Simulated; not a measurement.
# BH₃Br (doublet): B2PLYP, PBE-QIDH, RPA-PBE over a scan of the distance Br1–H2 along a hydrogen transfer, cc-pVDZ

How well do these functionals follow the top wave-function level for BH₃Br (doublet) over a scan of the distance Br1–H2 along a hydrogen transfer?

The runs use an electronic-structure code, Gaussian basis; cc-pVDZ, all electrons in the functionals, frozen cores in the correlation of double hybrids and RPA.

The runs, in order: B2PLYP, PBE-QIDH, RPA-PBE, at 1.321 Å; 1.421 Å; 1.469 Å; 1.518 Å; 1.566 Å; 1.615 Å; 1.663 Å; 1.712 Å; 1.760 Å.

16 further runs of the same task are left out: 9 for a known fault of the program, 1 for a mislabelled method, 6 that didn't finish.

### 1 What is computed

The geometry derives from fragments relaxed apart (PBE0/def2-TZVP) and kept rigid, so it is no stationary point. A hydrogen atom is moved between rigid fragments. No spin-orbit coupling is included. The filled d shell of Br may be among the frozen orbitals whatever the setting's name suggests; the logs give the count.

5 atoms, charge 0, spin multiplicity 2.

Atoms are counted from 1 here; the program's logs count them from 0.

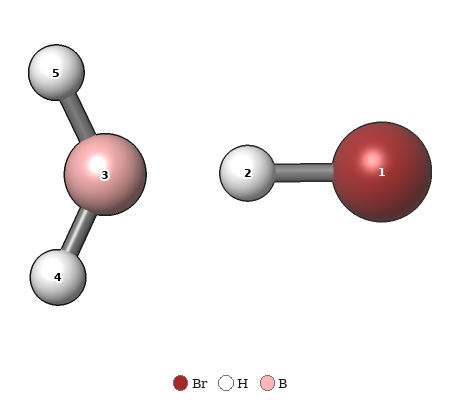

The structure; bromine red, hydrogen white, boron pink; atoms are numbered from 1 in the order of the file.

No dispersion term is added.

The geometry shown and the zero of energy belong to the point 1.421 Å. The yardstick, UCCSDT(Q), and other wave-function levels (R restricted, U unrestricted, valence and pair active spaces) come from earlier runs.

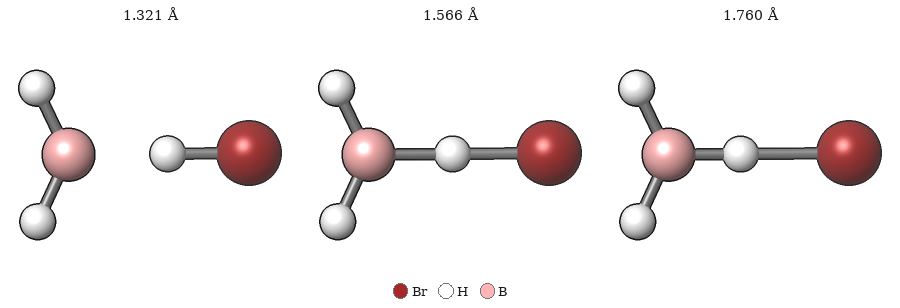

Three points of the scan; sticks are drawn by distance.

### 2 B2PLYP, 1.321 Å

in.yaml

```yaml
crystal:
  periodic: [false, false, false]
  atoms:
    - {symbol: Br, position_ang: [-0.426083, 0.000000, 0.000000]}
    - {symbol: H, position_ang: [0.894917, 0.000000, 0.000000]}
    - {symbol: B, position_ang: [2.503917, 0.000000, 0.000000]}
    - {symbol: H, position_ang: [3.012991, 0.000000, 1.077008]}
    - {symbol: H, position_ang: [3.012991, 0.000000, -1.077008]}
basis:
  gaussian: {orbitals: cc-pVDZ}
magnetization: {spin_polarized: true, initial_magnetization: 1}
hamiltonian: {xc: {name: B2PLYP}}
correlation: {electrons: outside_noble_gas}
```

On the command line:

```
$ dft run in.yaml --threads 1 --pin off --events-out ev --progress --plain --max-ram 2393MiB
```

Standard output, cut to the lines that bear on the results:

```text
Functional definition: B2PLYP
  name "B2PLYP"
  cite "Grimme, J. Chem. Phys. 124, 034108 (2006) doi:10.1063/1.2148954"
  cite "Becke, Phys. Rev. A 38, 3098 (1988) doi:10.1103/PhysRevA.38.3098"
  cite "Lee, Yang & Parr, Phys. Rev. B 37, 785 (1988) doi:10.1103/PhysRevB.37.785"
[...]
577 factors; integrals over basis functions are off by at most 1.3e-3 eV
[...]
mean field -70752.44802782 eV, -2600.1045072906 hartree, gradient 2.8e-6 eV, S^2 0.755838; 2 other end points of the search recorded, 0 dependent functions left out
15 core orbitals not correlated: weight in the atoms' cores, before any rotation towards them, 1.000 or more for the frozen orbitals, at most 0.000 for the correlated occupied ones
reference -70752.44815373 eV, -2600.1045119179 hartree; 7, 6 occupied and 34, 35 virtual orbitals, 577 factors
second order -6.73818426 eV of doubles, -0.00000000 eV of singles
Total energy: -70754.26746348 eV, -2600.1713703180 hartree
```

Wall time 1.6 s (1 thread of Intel Xeon 6975P-C, shared host).

From the report: ⟨S²⟩ of the determinant 0.756 (pure doublet: 0.75).

### 3 B2PLYP, 1.421 Å

in.yaml

```yaml
crystal:
  periodic: [false, false, false]
  atoms:
    - {symbol: Br, position_ang: [-0.427154, 0.000000, 0.000000]}
    - {symbol: H, position_ang: [0.993446, 0.000000, 0.000000]}
    - {symbol: B, position_ang: [2.502846, 0.000000, 0.000000]}
    - {symbol: H, position_ang: [3.011920, 0.000000, 1.077008]}
    - {symbol: H, position_ang: [3.011920, 0.000000, -1.077008]}
basis:
  gaussian: {orbitals: cc-pVDZ}
magnetization: {spin_polarized: true, initial_magnetization: 1}
hamiltonian: {xc: {name: B2PLYP}}
correlation: {electrons: outside_noble_gas}
```

Same command.

Standard output, cut to the lines that bear on the results:

```text
Functional definition: B2PLYP
  name "B2PLYP"
  cite "Grimme, J. Chem. Phys. 124, 034108 (2006) doi:10.1063/1.2148954"
  cite "Becke, Phys. Rev. A 38, 3098 (1988) doi:10.1103/PhysRevA.38.3098"
  cite "Lee, Yang & Parr, Phys. Rev. B 37, 785 (1988) doi:10.1103/PhysRevB.37.785"
[...]
578 factors; integrals over basis functions are off by at most 1.1e-3 eV
[...]
mean field -70752.85686964 eV, -2600.1195319506 hartree, gradient 4.4e-6 eV, S^2 0.758222; 2 other end points of the search recorded, 0 dependent functions left out
15 core orbitals not correlated: weight in the atoms' cores, before any rotation towards them, 1.000 or more for the frozen orbitals, at most 0.000 for the correlated occupied ones
reference -70752.85699513 eV, -2600.1195365620 hartree; 7, 6 occupied and 34, 35 virtual orbitals, 578 factors
second order -6.80129869 eV of doubles, -0.00000000 eV of singles
Total energy: -70754.69334577 eV, -2600.1870212035 hartree
```

It took 1.7 s on 1 thread of Intel Xeon 6975P-C, shared host.

From the report: ⟨S²⟩ of the determinant 0.758 (pure doublet: 0.75).

### 4 B2PLYP, 1.469 Å

in.yaml

```yaml
crystal:
  periodic: [false, false, false]
  atoms:
    - {symbol: Br, position_ang: [-0.427674, 0.000000, 0.000000]}
    - {symbol: H, position_ang: [1.041326, 0.000000, 0.000000]}
    - {symbol: B, position_ang: [2.502326, 0.000000, 0.000000]}
    - {symbol: H, position_ang: [3.011399, 0.000000, 1.077008]}
    - {symbol: H, position_ang: [3.011399, 0.000000, -1.077008]}
basis:
  gaussian: {orbitals: cc-pVDZ}
magnetization: {spin_polarized: true, initial_magnetization: 1}
hamiltonian: {xc: {name: B2PLYP}}
correlation: {electrons: outside_noble_gas}
```

Launched as before.

Standard output, cut to the lines that bear on the results:

```text
Functional definition: B2PLYP
  name "B2PLYP"
  cite "Grimme, J. Chem. Phys. 124, 034108 (2006) doi:10.1063/1.2148954"
  cite "Becke, Phys. Rev. A 38, 3098 (1988) doi:10.1103/PhysRevA.38.3098"
  cite "Lee, Yang & Parr, Phys. Rev. B 37, 785 (1988) doi:10.1103/PhysRevB.37.785"
[...]
576 factors; integrals over basis functions are off by at most 1.3e-3 eV
[...]
mean field -70752.99713672 eV, -2600.1246866706 hartree, gradient 4.4e-6 eV, S^2 0.759116; 0 other end points of the search recorded, 0 dependent functions left out
15 core orbitals not correlated: weight in the atoms' cores, before any rotation towards them, 1.000 or more for the frozen orbitals, at most 0.000 for the correlated occupied ones
reference -70752.99726211 eV, -2600.1246912784 hartree; 7, 6 occupied and 34, 35 virtual orbitals, 576 factors
second order -6.81458932 eV of doubles, -0.00000000 eV of singles
Total energy: -70754.83720122 eV, -2600.1923077938 hartree
```

Wall time 1.4 s (1 thread of Intel Xeon 6975P-C, shared host).

From the report: ⟨S²⟩ of the determinant 0.759 (pure doublet: 0.75).

From 1.421 Å: -0.144 eV.

### 5 B2PLYP, 1.518 Å

in.yaml

```yaml
crystal:
  periodic: [false, false, false]
  atoms:
    - {symbol: Br, position_ang: [-0.428201, 0.000000, 0.000000]}
    - {symbol: H, position_ang: [1.089799, 0.000000, 0.000000]}
    - {symbol: B, position_ang: [2.501799, 0.000000, 0.000000]}
    - {symbol: H, position_ang: [3.010872, 0.000000, 1.077008]}
    - {symbol: H, position_ang: [3.010872, 0.000000, -1.077008]}
basis:
  gaussian: {orbitals: cc-pVDZ}
magnetization: {spin_polarized: true, initial_magnetization: 1}
hamiltonian: {xc: {name: B2PLYP}}
correlation: {electrons: outside_noble_gas}
```

Launched as before.

Standard output, cut to the lines that bear on the results:

```text
Functional definition: B2PLYP
  name "B2PLYP"
  cite "Grimme, J. Chem. Phys. 124, 034108 (2006) doi:10.1063/1.2148954"
  cite "Becke, Phys. Rev. A 38, 3098 (1988) doi:10.1103/PhysRevA.38.3098"
  cite "Lee, Yang & Parr, Phys. Rev. B 37, 785 (1988) doi:10.1103/PhysRevB.37.785"
[...]
576 factors; integrals over basis functions are off by at most 1.2e-3 eV
[...]
mean field -70753.11781623 eV, -2600.1291215607 hartree, gradient 3.4e-6 eV, S^2 0.759562; 0 other end points of the search recorded, 0 dependent functions left out
15 core orbitals not correlated: weight in the atoms' cores, before any rotation towards them, 1.000 or more for the frozen orbitals, at most 0.000 for the correlated occupied ones
reference -70753.11794158 eV, -2600.1291261674 hartree; 7, 6 occupied and 34, 35 virtual orbitals, 576 factors
second order -6.81341285 eV of doubles, -0.00000000 eV of singles
Total energy: -70754.95756305 eV, -2600.1967310095 hartree
```

It took 1.4 s on 1 thread of Intel Xeon 6975P-C, shared host.

From the report: ⟨S²⟩ of the determinant 0.760 (pure doublet: 0.75).

From 1.421 Å: -0.264 eV.

### 6 B2PLYP, 1.566 Å

in.yaml

```yaml
crystal:
  periodic: [false, false, false]
  atoms:
    - {symbol: Br, position_ang: [-0.428717, 0.000000, 0.000000]}
    - {symbol: H, position_ang: [1.137283, 0.000000, 0.000000]}
    - {symbol: B, position_ang: [2.501283, 0.000000, 0.000000]}
    - {symbol: H, position_ang: [3.010356, 0.000000, 1.077008]}
    - {symbol: H, position_ang: [3.010356, 0.000000, -1.077008]}
basis:
  gaussian: {orbitals: cc-pVDZ}
magnetization: {spin_polarized: true, initial_magnetization: 1}
hamiltonian: {xc: {name: B2PLYP}}
correlation: {electrons: outside_noble_gas}
```

Same command.

Standard output, cut to the lines that bear on the results:

```text
Functional definition: B2PLYP
  name "B2PLYP"
  cite "Grimme, J. Chem. Phys. 124, 034108 (2006) doi:10.1063/1.2148954"
  cite "Becke, Phys. Rev. A 38, 3098 (1988) doi:10.1103/PhysRevA.38.3098"
  cite "Lee, Yang & Parr, Phys. Rev. B 37, 785 (1988) doi:10.1103/PhysRevB.37.785"
[...]
576 factors; integrals over basis functions are off by at most 1.3e-3 eV
[...]
mean field -70753.22022292 eV, -2600.1328849372 hartree, gradient 2.2e-6 eV, S^2 0.759469; 0 other end points of the search recorded, 0 dependent functions left out
15 core orbitals not correlated: weight in the atoms' cores, before any rotation towards them, 1.000 or more for the frozen orbitals, at most 0.000 for the correlated occupied ones
reference -70753.22034831 eV, -2600.1328895450 hartree; 7, 6 occupied and 34, 35 virtual orbitals, 576 factors
second order -6.79759808 eV of doubles, -0.00000000 eV of singles
Total energy: -70755.05569979 eV, -2600.2003374679 hartree
```

Wall time 1.4 s (1 thread of Intel Xeon 6975P-C, shared host).

From the report: ⟨S²⟩ of the determinant 0.759 (pure doublet: 0.75).

From 1.421 Å: -0.362 eV.

### 7 B2PLYP, 1.615 Å

in.yaml

```yaml
crystal:
  periodic: [false, false, false]
  atoms:
    - {symbol: Br, position_ang: [-0.429244, 0.000000, 0.000000]}
    - {symbol: H, position_ang: [1.185756, 0.000000, 0.000000]}
    - {symbol: B, position_ang: [2.500756, 0.000000, 0.000000]}
    - {symbol: H, position_ang: [3.009829, 0.000000, 1.077008]}
    - {symbol: H, position_ang: [3.009829, 0.000000, -1.077008]}
basis:
  gaussian: {orbitals: cc-pVDZ}
magnetization: {spin_polarized: true, initial_magnetization: 1}
hamiltonian: {xc: {name: B2PLYP}}
correlation: {electrons: outside_noble_gas}
```

The command is unchanged.

Standard output, cut to the lines that bear on the results:

```text
Functional definition: B2PLYP
  name "B2PLYP"
  cite "Grimme, J. Chem. Phys. 124, 034108 (2006) doi:10.1063/1.2148954"
  cite "Becke, Phys. Rev. A 38, 3098 (1988) doi:10.1103/PhysRevA.38.3098"
  cite "Lee, Yang & Parr, Phys. Rev. B 37, 785 (1988) doi:10.1103/PhysRevB.37.785"
[...]
576 factors; integrals over basis functions are off by at most 1.5e-3 eV
[...]
mean field -70753.30805726 eV, -2600.1361127895 hartree, gradient 3.9e-6 eV, S^2 0.758906; 0 other end points of the search recorded, 0 dependent functions left out
15 core orbitals not correlated: weight in the atoms' cores, before any rotation towards them, 1.000 or more for the frozen orbitals, at most 0.000 for the correlated occupied ones
reference -70753.30818274 eV, -2600.1361174008 hartree; 7, 6 occupied and 34, 35 virtual orbitals, 576 factors
second order -6.76775318 eV of doubles, -0.00000000 eV of singles
Total energy: -70755.13547610 eV, -2600.2032691932 hartree
```

It took 1.3 s on 1 thread of Intel Xeon 6975P-C, shared host.

From the report: ⟨S²⟩ of the determinant 0.759 (pure doublet: 0.75).

From 1.421 Å: -0.442 eV.

### 8 B2PLYP, 1.663 Å

in.yaml

```yaml
crystal:
  periodic: [false, false, false]
  atoms:
    - {symbol: Br, position_ang: [-0.429760, 0.000000, 0.000000]}
    - {symbol: H, position_ang: [1.233240, 0.000000, 0.000000]}
    - {symbol: B, position_ang: [2.500240, 0.000000, 0.000000]}
    - {symbol: H, position_ang: [3.009313, 0.000000, 1.077008]}
    - {symbol: H, position_ang: [3.009313, 0.000000, -1.077008]}
basis:
  gaussian: {orbitals: cc-pVDZ}
magnetization: {spin_polarized: true, initial_magnetization: 1}
hamiltonian: {xc: {name: B2PLYP}}
correlation: {electrons: outside_noble_gas}
```

Launched as before.

Standard output, cut to the lines that bear on the results:

```text
Functional definition: B2PLYP
  name "B2PLYP"
  cite "Grimme, J. Chem. Phys. 124, 034108 (2006) doi:10.1063/1.2148954"
  cite "Becke, Phys. Rev. A 38, 3098 (1988) doi:10.1103/PhysRevA.38.3098"
  cite "Lee, Yang & Parr, Phys. Rev. B 37, 785 (1988) doi:10.1103/PhysRevB.37.785"
[...]
576 factors; integrals over basis functions are off by at most 1.6e-3 eV
[...]
mean field -70753.37243828 eV, -2600.1384787484 hartree, gradient 5.3e-6 eV, S^2 0.758069; 0 other end points of the search recorded, 0 dependent functions left out
15 core orbitals not correlated: weight in the atoms' cores, before any rotation towards them, 1.000 or more for the frozen orbitals, at most 0.000 for the correlated occupied ones
reference -70753.37256391 eV, -2600.1384833654 hartree; 7, 6 occupied and 34, 35 virtual orbitals, 576 factors
second order -6.72758188 eV of doubles, -0.00000000 eV of singles
Total energy: -70755.18901102 eV, -2600.2052365654 hartree
```

Wall time 1.6 s (1 thread of Intel Xeon 6975P-C, shared host).

From the report: ⟨S²⟩ of the determinant 0.758 (pure doublet: 0.75).

From 1.421 Å: -0.496 eV.

### 9 B2PLYP, 1.712 Å

in.yaml

```yaml
crystal:
  periodic: [false, false, false]
  atoms:
    - {symbol: Br, position_ang: [-0.430287, 0.000000, 0.000000]}
    - {symbol: H, position_ang: [1.281713, 0.000000, 0.000000]}
    - {symbol: B, position_ang: [2.499713, 0.000000, 0.000000]}
    - {symbol: H, position_ang: [3.008786, 0.000000, 1.077008]}
    - {symbol: H, position_ang: [3.008786, 0.000000, -1.077008]}
basis:
  gaussian: {orbitals: cc-pVDZ}
magnetization: {spin_polarized: true, initial_magnetization: 1}
hamiltonian: {xc: {name: B2PLYP}}
correlation: {electrons: outside_noble_gas}
```

Launched as before.

Standard output, cut to the lines that bear on the results:

```text
Functional definition: B2PLYP
  name "B2PLYP"
  cite "Grimme, J. Chem. Phys. 124, 034108 (2006) doi:10.1063/1.2148954"
  cite "Becke, Phys. Rev. A 38, 3098 (1988) doi:10.1103/PhysRevA.38.3098"
  cite "Lee, Yang & Parr, Phys. Rev. B 37, 785 (1988) doi:10.1103/PhysRevB.37.785"
[...]
576 factors; integrals over basis functions are off by at most 1.6e-3 eV
[...]
mean field -70753.40657016 eV, -2600.1397330718 hartree, gradient 5.7e-6 eV, S^2 0.757116; 0 other end points of the search recorded, 0 dependent functions left out
15 core orbitals not correlated: weight in the atoms' cores, before any rotation towards them, 1.000 or more for the frozen orbitals, at most 0.000 for the correlated occupied ones
reference -70753.40669600 eV, -2600.1397376965 hartree; 7, 6 occupied and 34, 35 virtual orbitals, 576 factors
second order -6.67861702 eV of doubles, -0.00000000 eV of singles
Total energy: -70755.20992260 eV, -2600.2060050516 hartree
```

Wall time 1.4 s (1 thread of Intel Xeon 6975P-C, shared host).

From the report: ⟨S²⟩ of the determinant 0.757 (pure doublet: 0.75).

From 1.421 Å: -0.517 eV.

### 10 B2PLYP, 1.760 Å

in.yaml

```yaml
crystal:
  periodic: [false, false, false]
  atoms:
    - {symbol: Br, position_ang: [-0.430803, 0.000000, 0.000000]}
    - {symbol: H, position_ang: [1.329197, 0.000000, 0.000000]}
    - {symbol: B, position_ang: [2.499197, 0.000000, 0.000000]}
    - {symbol: H, position_ang: [3.008270, 0.000000, 1.077008]}
    - {symbol: H, position_ang: [3.008270, 0.000000, -1.077008]}
basis:
  gaussian: {orbitals: cc-pVDZ}
magnetization: {spin_polarized: true, initial_magnetization: 1}
hamiltonian: {xc: {name: B2PLYP}}
correlation: {electrons: outside_noble_gas}
```

The command is unchanged.

Standard output, cut to the lines that bear on the results:

```text
Functional definition: B2PLYP
  name "B2PLYP"
  cite "Grimme, J. Chem. Phys. 124, 034108 (2006) doi:10.1063/1.2148954"
  cite "Becke, Phys. Rev. A 38, 3098 (1988) doi:10.1103/PhysRevA.38.3098"
  cite "Lee, Yang & Parr, Phys. Rev. B 37, 785 (1988) doi:10.1103/PhysRevB.37.785"
[...]
576 factors; integrals over basis functions are off by at most 1.6e-3 eV
[...]
mean field -70753.39649763 eV, -2600.1393629132 hartree, gradient 5.6e-6 eV, S^2 0.756228; 4 other end points of the search recorded, 0 dependent functions left out
15 core orbitals not correlated: weight in the atoms' cores, before any rotation towards them, 1.000 or more for the frozen orbitals, at most 0.000 for the correlated occupied ones
reference -70753.39662372 eV, -2600.1393675470 hartree; 7, 6 occupied and 34, 35 virtual orbitals, 576 factors
second order -6.62601969 eV of doubles, -0.00000000 eV of singles
Total energy: -70755.18564904 eV, -2600.2051130148 hartree
```

It took 1.8 s on 1 thread of Intel Xeon 6975P-C, shared host.

From the report: ⟨S²⟩ of the determinant 0.756 (pure doublet: 0.75).

From 1.421 Å: -0.492 eV.

(Continued in part 2 of 3.)
